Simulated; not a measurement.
**The energy per atom of MgAu (Pm-3m)**

Wanted: MgAu (Pm-3m) at rest, in the settings of the defect cells.

Calculated with an electronic-structure code; plane-wave PAW DFT, r2SCAN; relaxation of a reference phase for chemical potentials; PAW set soft_1.

## Step 1: Starting point

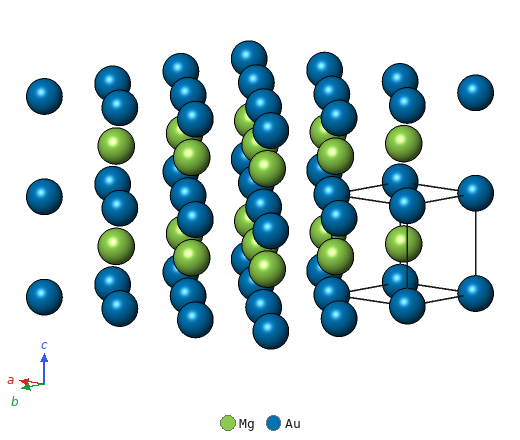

Start, viewed from a free direction; magnesium green, gold blue. 3×3×2 cells are drawn. Some periodic images of atoms are drawn too.

## Step 2: Reference phase

Lattice and positions are set free, within the symmetry that the program keeps.

The input, r2scan/input.yaml:

```yaml
crystal:
  lattice:
    - [3.273539, 0.0, 0.0]
    - [0.0, 3.273539, 0.0]
    - [0.0, 0.0, 3.273539]
  atoms:
    - { symbol: Mg, position: [0.5, 0.5, 0.5] }
    - { symbol: Au, position: [0.0, 0.0, 0.0] }
basis:
  ecutwfc: 500
  xc_grid: 2
hamiltonian:
  xc: r2scan
  pseudopotentials: { kind: paw, paw: { folder: soft_1 } }
kpoints:
  mp_grid: { grid: [12, 12, 12] }
scf:
  occupations: { method: fermi_dirac, width: 0.05 }
  max_iter: 150
output:
  forces: true
  stress: true
relax:
  f_tol: 0.01
  max_steps: 60
  cell: {}
checkpoint:
  write: "../r2scan.run"
  compress: false
  write_wavefunctions: false
  write_every: 100000
```

The run is started by

```bash
> dft run input.yaml --threads 4 --pin off --max-ram 6594MiB --backend cpu --events-out ev --progress --plain --runs-dir out
```

Numbers of over 12 decimals in the logs are rounded to 6 here.

The program printed:

```text
[... repeated set-up lines and file paths are left out, and long positions are rounded to six places ...]
Engine: dft, aarch64-unknown-linux-gnu
Pseudopotentials: kind: paw
Pseudopotential: Mg, paw, valence charge 10, recommended cutoff 500 eV (meta_gga), soft_1/Mg.paw
Pseudopotential: Au, paw, valence charge 19, recommended cutoff 500 eV (meta_gga), soft_1/Au.paw
Functional definition: r2SCAN
  parameter k0 = 0.174
  parameter k1 = 0.065
  parameter a1 = 4.9479
  exchange = r2scan_x(k0 = k0, k1 = k1, a1 = a1)
  correlation = r2scan_c
Crystal: 2 atoms, lattice volume = 35.079 Å³
Basis set: ecut = 500 eV, 895 PW (Γ), exchange–correlation on 48×48×48 points (8 copies of the dense FFT grid, shifted against one another)
Bands: 19, of which v1, the nominal top of the filled ones, is band 15 counted from 1 (14 counted from 0)
Symmetry: 48 space group operations
Space group: Pm-3m (ITA 221), of the structure as read, at distance tolerance 3.3e-5 Å
k-points: 84 of 1728
Non-local potential: Mg, projectors of the file, l = 0: 3, l = 1: 2, l = 2: 1
Non-local potential: Au, projectors of the file, l = 0: 3, l = 1: 2, l = 2: 2, l = 3: 1
PAW form: soft (Blöchl's): semilocal exchange-correlation on the pseudo side does not see the compensation charge
PAW frozen core: Mg, regenerated for the run's functional (the file was generated under x = pbe(κ = 0.804, μ = 0.219515), c = pbe(β = 0.066725))
PAW frozen core: Au, regenerated for the run's functional (the file was generated under x = pbe(κ = 0.804, μ = 0.219515), c = pbe(β = 0.066725))
PAW one-centre angular grid: Mg, 302 points (default); XC on 224 Gauss nodes
PAW one-centre angular grid: Au, 590 points (default); XC on 160 Gauss nodes
Initial density: superposition of atomic densities (chi_scale 0.1, normalization cell, long waves kept (reshape's long-wave potential 0.00 eV rms))
Initial wavefunctions: pseudopotential atomic-orbital guess
Functional: x = r2scan, c = r2scan; τ floored in thin density (d = 2e-4 eV/Å³)
SCF iter   1: F=—  HF=-15095.097873 eV  |F-HF|=—  |Δ(HF+E_count)|=         —  Δρ=1.40e-1  dr2=9.84e0  dr2_τ=3.23e-1  ethr=3.10e-3  ⟨swp⟩=5.5  Hψ=7539  notcnv=0
preconditioner: auto → none  [metal: Δε(μ)=0.105 eV  Ē_g=9.859 eV  σ=0.050 eV  W_gap=0.45  n_scr=6 (ndim 8)  ℏωp=22.6 eV  f_vac=0.000  D(μ)=0.54/eV (n_scr^D=0)  sad-step TF]
SCF iter   2: F=—  HF=-15092.761759 eV  |F-HF|=—  |Δ(HF+E_count)|=    2.34e0  Δρ=4.31e-2  dr2=8.75e-1  dr2_τ=1.82e-1  ethr=3.10e-3  ⟨swp⟩=3.0  Hψ=3990  notcnv=0  defer=19
SCF iter   3: F=—  HF=-15092.732081 eV  |F-HF|=—  |Δ(HF+E_count)|=   2.97e-2  Δρ=1.12e-2  dr2=2.71e-2  dr2_τ=2.66e-3  ethr=3.02e-3  ⟨swp⟩=3.4  Hψ=3212  notcnv=0  defer=25
SCF iter   4: F=—  HF=-15092.765937 eV  |F-HF|=—  |Δ(HF+E_count)|=   3.39e-2  Δρ=5.18e-3  dr2=1.38e-2  dr2_τ=1.01e-3  ethr=9.36e-5  ⟨swp⟩=3.0  Hψ=3451  notcnv=0  defer=26
SCF iter   5: F=—  HF=-15092.762917 eV  |F-HF|=—  |Δ(HF+E_count)|=   3.02e-3  Δρ=1.39e-3  dr2=1.24e-3  dr2_τ=4.33e-5  ethr=4.77e-5  ⟨swp⟩=2.0  Hψ=2119  notcnv=0  defer=26
SCF iter   6: F=—  HF=-15092.763032 eV  |F-HF|=—  |Δ(HF+E_count)|=   1.15e-4  Δρ=1.04e-3  dr2=6.48e-4  dr2_τ=3.36e-5  ethr=4.27e-6  ⟨swp⟩=2.0  Hψ=2469  notcnv=0  defer=27
SCF iter   7: F=—  HF=-15092.762878 eV  |F-HF|=—  |Δ(HF+E_count)|=   1.54e-4  Δρ=4.42e-4  dr2=1.15e-4  dr2_τ=1.13e-6  ethr=2.23e-6  ⟨swp⟩=1.3  Hψ=1733  notcnv=0  defer=27
SCF iter   8: F=—  HF=-15092.762851 eV  |F-HF|=—  |Δ(HF+E_count)|=   2.70e-5  Δρ=7.99e-5  dr2=4.16e-6  dr2_τ=3.50e-8  ethr=3.96e-7  ⟨swp⟩=2.0  Hψ=1964  notcnv=0  defer=27
SCF iter   9: F=—  HF=-15092.762847 eV  |F-HF|=—  |Δ(HF+E_count)|=   3.81e-6  Δρ=9.03e-6  dr2=5.07e-8  dr2_τ=3.80e-10  ethr=3.45e-10  ⟨swp⟩=3.7  Hψ=6485  notcnv=0
SCF iter  10: F=-15092.762847 eV  HF=-15092.762847 eV  |F-HF|=9.09e-11  |Δ(HF+E_count)|=   1.26e-8  Δρ=5.01e-7  dr2=1.34e-10  dr2_τ=7.61e-12  ethr=1.75e-10  ⟨swp⟩=2.3  Hψ=5220  notcnv=0
SCF 1 converged in 10 iterations: F = -15092.762847 eV  dr2 = 1.34e-10
  greatest PAW one-centre occupation: 1.001 electrons in one spin orbital (limit 2), on the Au atom at site 1 (counted from 0), in its partial waves of l = 0
relax step   1: F+E_penalty+E_count = -15092.76284718 eV  Δ(F+E_penalty+E_count) = +0.000e0 eV  max|allowed force component| = 3.497e-29 eV/Å  Δτ_max = 0.0000 Å  P = -0.081 GPa  Ω = 35.079 Å³  (10 SCF iters, dr2 threshold 1.00e-7 eV, accepted)
[... the SCF cycles and remarks between the steps are left out from here to the last step ...]
relax step   2: F+E_penalty+E_count = -15092.76286446 eV  Δ(F+E_penalty+E_count) = -1.728e-5 eV  max|allowed force component| = 2.183e-29 eV/Å  Δτ_max = 0.0000 Å  P = +0.062 GPa  Ω = 35.024 Å³  energy of the carried Pulay correction = +1.385e-5 eV  (5 SCF iters, dr2 threshold 1.66e-8 eV, accepted)
relax step   3: F+E_penalty+E_count = -15092.76286305 eV  Δ(F+E_penalty+E_count) = +1.408e-6 eV  max|allowed force component| = 3.353e-30 eV/Å  Δτ_max = 0.0000 Å  P = -0.000 GPa  Ω = 35.048 Å³  energy of the carried Pulay correction = +7.879e-6 eV  (5 SCF iters, dr2 threshold 9.54e-9 eV, accepted)
Initial wavefunctions: pseudopotential atomic-orbital guess (no wavefunctions were taken with the density)
iter 1 solved again at ethr=7.90e-9 eV; its pass at ethr=3.10e-3 eV (dr2=2.29e-6 eV) is discarded
SCF iter   1: F=—  HF=-15092.762856 eV  |F-HF|=—  |Δ(HF+E_count)|=         —  Δρ=1.37e-6  dr2=1.46e-10  dr2_τ=6.47e-10  ethr=7.90e-9  ⟨swp⟩=4.4  Hψ=12907  notcnv=0
SCF iter   2: F=—  HF=-15092.762856 eV  |F-HF|=—  |Δ(HF+E_count)|=   7.69e-8  Δρ=7.48e-7  dr2=6.39e-11  dr2_τ=2.63e-11  ethr=1.00e-12  ⟨swp⟩=3.0  Hψ=3166  notcnv=0
SCF iter   3: F=-15092.762856 eV  HF=-15092.762856 eV  |F-HF|=9.09e-12  |Δ(HF+E_count)|=  6.73e-11  Δρ=3.70e-7  dr2=1.98e-11  dr2_τ=9.60e-12  ethr=1.00e-12  ⟨swp⟩=4.4  Hψ=7355  notcnv=0
SCF 4 converged in 3 iterations: F = -15092.762856 eV  dr2 = 1.98e-11
relax step   4: F+E_penalty+E_count = -15092.76285621 eV  Δ(F+E_penalty+E_count) = +6.843e-6 eV  max|allowed force component| = 7.363e-30 eV/Å  Δτ_max = 0.0000 Å  P = -0.000 GPa  Ω = 35.048 Å³  stress off target by 1.80e-4 GPa  SCF on the basis re-selected at this cell (its energy is not comparable with the rows above)  (3 SCF iters)
basis re-selected at this cell: Δ(F+E_penalty+E_count) = +6.843e-6 eV, ΔP = -0.000 GPa vs the last step (what re-selecting the basis moved, of the pressure what is left beyond the Pulay correction that the steps carried, after the strain that the cell walked [...]
SCF converged after 3 iterations
Free energy (F): -15092.762856 eV
Harris-Foulkes:  -15092.762856 eV  (|F-HF|=9.09e-12)
Internal energy: -15092.757997 eV  (E = F + TS)
E sigma→0 (E₀):  -15092.760427 eV
Entropy (-TS):   -0.004859 eV (-2.429 meV/atom)
Fermi energy:    13.956013 eV
--- Per-component energies (eV) ---
  E_band       = -649.786949
  E_kinetic    = 648.798711
  E_local      = -3574.039515  (includes V_loc(G=0)·N_el)
  E_nonlocal   = 292.571394
  E_hartree    = 1379.275180
  E_xc         = -231.682329
  E_vxc        = -329.692007  (∫ρ·V_xc dr)
  E_paw        = -10059.382340  (= ΣΔE_a)
  E_vpaw       = -469.276501  (= ΣTr[D̂ρ^β])
  E_aug_tail   = 0.000063  (compensation charges beyond the density's cutoff)
  E_vtau       = 23.300759  (kinetic-family band-sum trace: ∫τ·v_τ [+ j·A + Jᵃ·Aᵃ] dr)
  E_ewald      = -3548.096506
  E_core_change = -0.202656  (= ΣΔE_core)
  E_smearing   = -0.004859  (= −TS)
  E_closure    = -0.000000  (closes the sum)
  Σ components = -15092.762856   (vs F -15092.762856, Δ=0.00e0)
--- Forces (eV/Å), atoms counted from 1 ---
  atom   1  Mg    -0.00000000    -0.00000000    -0.00000000
  atom   2  Au     0.00000000     0.00000000     0.00000000
  max |Σ_I F_I| component: 1.47e-29 eV/Å
--- Stress (GPa, compression-positive) ---
       -0.000180       0.000000       0.000000
        0.000000      -0.000180      -0.000000
        0.000000      -0.000000      -0.000180
  P = ⅓ Tr σ = -0.0002 GPa (-0.002 kbar)
--- Relaxed structure (3 steps of the walk, 3 accepted, 1 SCFs on fresh bases) ---
  F+E_penalty+E_count = -15092.76285621 eV   max|allowed force component| = 7.363e-30 eV/Å   (the final SCF, on the basis selected at the relaxed cell)
  cell:  # Å, volume = 35.0481 Å³
    - [3.272563, 0, 0.0]
    - [0, 3.272563, 0]
    - [0.0, 0, 3.272563]
  atoms:
    - { symbol: Mg, position: [0.5, 0.5, 0.5] }
    - { symbol: Au, position: [0, 0, 0] }
```

The job ended after 5 s (4 threads of Arm Neoverse V2, shared host; peak memory 0.39 GiB).

Little changed from the start: no atom moved by 0.005 Å and no cell edge by 0.1 %.

This step gave:

- energy per atom on the program's zero: -7546.3802 eV

## Step 3: Outcome

| Item | Value |
| --- | --- |
| formation energy from Mg (hcp) and Au (fcc) | -0.607 eV/atom |
| volume per atom, start and end | 17.54 and 17.52 Å³ |
| cell vectors at the end, lengths | 3.273, 3.273, 3.273 Å |

The energy per atom is on the program's own zero and has a meaning only in differences between runs alike.

[Logs are printed without paths, hosts, clocks, repeated set-up lines and the standing remarks that a program may print on its own settings, such as how far it seeks lower states.]

[Elemental Th, Pa, Ac and Ra were run at their measured lattice, without relaxation.]

[Hosts, paths, dates, database ids (printed as entryN), source tags and the programs' standing remarks are cut or masked in the printed files.]
